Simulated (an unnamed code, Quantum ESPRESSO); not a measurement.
# CdTe: vibrational entropy S against temperature, fitted and tested on a withheld row

The database entry behind the starting cell differs from later determinations by our own check (an axis about 1.1 % short against later determinations), so it need not match the best structure at ambient conditions.

System: CdTe, 1 Cd and 1 Te in the cell, space group F-43m. Cell as run: a = 4.537, b = 4.537, c = 4.537 Å, angles 60.0, 60.0, 60.0°, 2 atoms.

Method: DFT LDA, scalar-relativistic, plane waves, GBRV ultrasoft pseudopotentials (Quantum ESPRESSO 7.5). Settings shared by all rows: cutoff 40 Ry, 8×8×8 k-mesh, fixed occupations, 2×2×2 q-mesh, acoustic sum rule “simple”, DOS mesh 12×12×12. QE GBRV and the unnamed code, PseudoDojo differ by 3.3 cm⁻¹ in the root mean square and by 4.2 cm⁻¹ at most, 2.7 % of the highest mode compared (acoustic modes at Γ left out; ph.x's values are those before the sum rule); the two use different potentials, and the cell was not relaxed for the second set. These are harmonic frequencies at zero temperature: anharmonic shifts and linewidths and thermal expansion are left out. Spin-orbit coupling is left out, which can matter for the heavy elements here.

Harmonic thermodynamic functions per atom, summed over the density of states scaled to three modes an atom; melting is ignored.

Computed values, one withheld:

```csv
temperature (K),vibrational entropy S (J/mol-atom/K)
0,0.00
50,10.47
100,21.96
200,37.26
300,46.97
400,54.00
500,?
600,64.01
700,67.83
800,71.15
900,74.08
1000,76.70
```

What vibrational entropy S should the row at temperature = 500 K hold? Fit a suitable law to the other rows.

**Law.** At high temperature the harmonic entropy is S = 3R [ln(T/θ₀) + 1] + b/T², with kθ₀ the geometric mean of ħω, so S − 3R ln T is a straight line in 1/T² (3R = 24.943 J/(mol K), T in K). Only rows from 300 K up are used. In symbols, S − 3R ln T = c0 + c1 (10⁴/T²), with vibrational entropy S in J/mol-atom/K.

**Fit.** Least squares on 7 rows: the means are 0.0371096 for 10⁴/T² and -95.523 for S − 3R ln T; the sums about the means are Sxx = 0.00829651 and Sxy = 0.0247644. So c1 = Sxy/Sxx = 2.9849 and c0 = -95.523 − c1 × 0.0371096 = -95.6338.

```csv
temperature (K),10⁴/T²,S − 3R ln T,computed,fit,computed − fit
300,0.11111,-95.3017,46.97,46.970,0.000
400,0.0625,-95.4475,54.00,54.000,0.000
600,0.027778,-95.5512,64.01,64.010,0.000
700,0.020408,-95.5762,67.83,67.833,-0.003
800,0.015625,-95.5869,71.15,71.150,0.000
900,0.012346,-95.5949,74.08,74.078,0.002
1000,0.01,-95.6029,76.70,76.699,0.001
```

The intercept is 3R (1 − ln θ₀), so θ₀ = exp(1 − c0/3R) = 126 K, or 87.4 cm⁻¹.

**Prediction.** At temperature = 500 K, 10⁴/T² = 0.04, the fit gives S − 3R ln T = -95.5144, so the law predicts 59.499 J/mol-atom/K. The computed value is 59.50 J/mol-atom/K, within one unit of its last digit of the prediction. The row lies between fitted rows, so this is an interpolation.

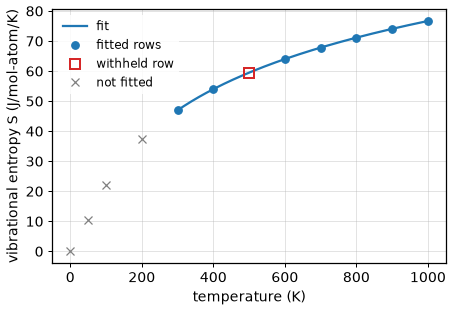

The rows, the fitted law and the withheld row.

Measured cost of this study's runs, whether or not they are used above (LDA, CdTe, 2 atoms, k-mesh 8×8×8, cutoff 40 Ry), on shared hosts:

| program | run | q-mesh | hardware | wall time |
| --- | --- | --- | --- | --- |
| Quantum ESPRESSO's pw.x | SCF | – | 4 MPI ranks of Arm Neoverse V2 | 6.2 s |
| Quantum ESPRESSO's ph.x | phonons by linear response | 2×2×2 | 4 MPI ranks of Arm Neoverse V2 | 5.3 min |
| Quantum ESPRESSO's matdyn.x | phonon density of states | 2×2×2 | 1 thread of Arm Neoverse V2 | 2.3 s |

Each time is that of one step. Some steps read the files of earlier runs, which need not all be listed here.

[Host names and launcher messages were left out of these logs when they were recorded.]

[Logs are printed without paths, hosts, clocks, repeated set-up lines and the standing remarks that a program may print on its own settings, such as how far it seeks lower states.]

[Hosts, paths, dates, database ids (printed as entryN), source tags and the programs' standing remarks are cut or masked in the printed files.]
